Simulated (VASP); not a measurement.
# Atoms in Ca₃FeRhO₆

Ca₃FeRhO₆ (space group R3̄c, No. 167), a = 9.106 Å and c = 10.707 Å. Cell and atoms were relaxed with PBEsol+U in VASP.

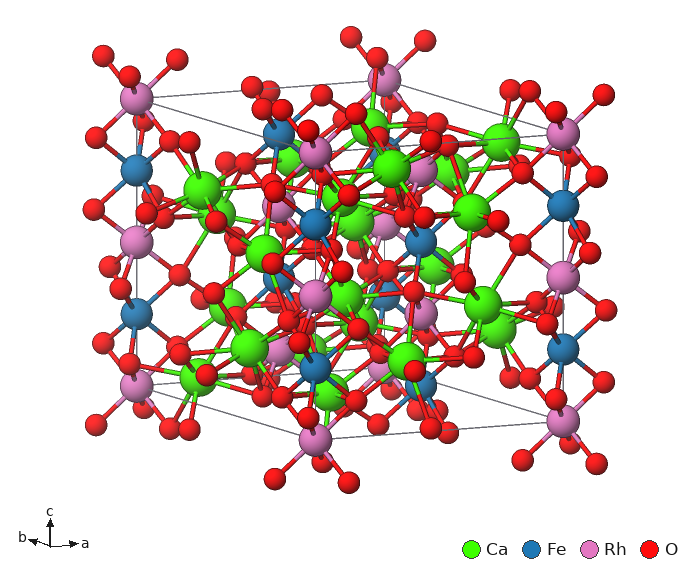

Thin lines mark the conventional cell. Atoms beyond the cell are drawn where they complete the neighbours of those inside.

Around each Ca lie eight O, two at 2.30 Å and six at 2.52–2.56 Å. Around each Fe lie six O, at the corners of a trigonal prism, 2.08 Å away. Around each Rh lie six O, at the corners of a distorted octahedron, 2.01 Å away. No two FeO₆ trigonal prisms have an atom in common. No two RhO₆ octahedra have an atom in common. Each O is bound to four Ca, one Fe and one Rh. The bonds link all atoms into one three-dimensional net.

The conventional cell holds 6 formula units in 768.9 Å³, which makes a density of 4.86 g/cm³. The relaxed cell's volume is 2.4 % smaller than the measured one.

Cost of the run (VASP, cell relaxation, PBEsol+U, spin-polarised, Ca3FeRhO6, 22 atoms, k-mesh 4×4×4, cutoff 520 eV): 24 min of wall time on 8 MPI ranks of Intel Xeon 6975P-C (Granite Rapids), shared host.
